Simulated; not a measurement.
# Counting the atoms in a cell of BaO

BaO, cubic, space group Fm3̄m (No. 225); a = 5.574 Å. Cell and atoms were relaxed with PBE.

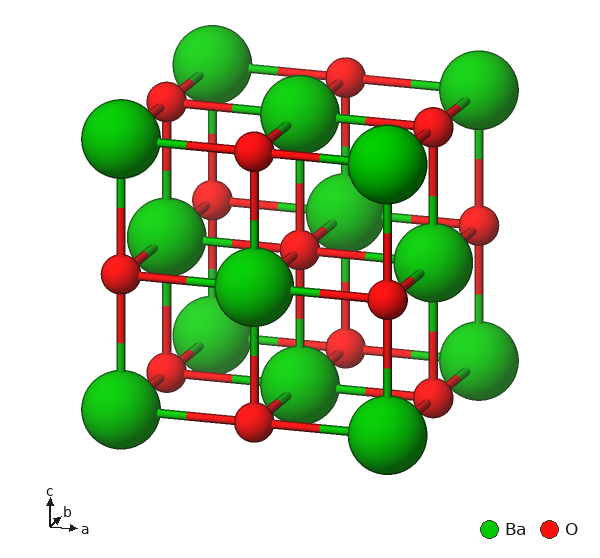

An atom on a face belongs half to this cell, one on an edge a quarter and one at a corner an eighth, since the neighbouring cells share it. That gives:

```
element        place  drawn  share of each  atoms
     Ba  at a corner      8            1/8      1
     Ba    on a face      6            1/2      3
      O   on an edge     12            1/4      3
      O       inside      1              1      1
```

So the cell holds 4 Ba and 4 O, which is four formula units of BaO.

Its volume is 173.18 Å³ and the atoms in it weigh 613.30 u, so the density is 613.30 × 1.6605 / 173.18 = 5.88 g/cm³.

Run time: 3.2 s on 4 threads of Arm Neoverse V1, shared host (cell relaxation, PBE, BaO, 2 atoms, k-mesh 8×8×8, cutoff 420 eV).
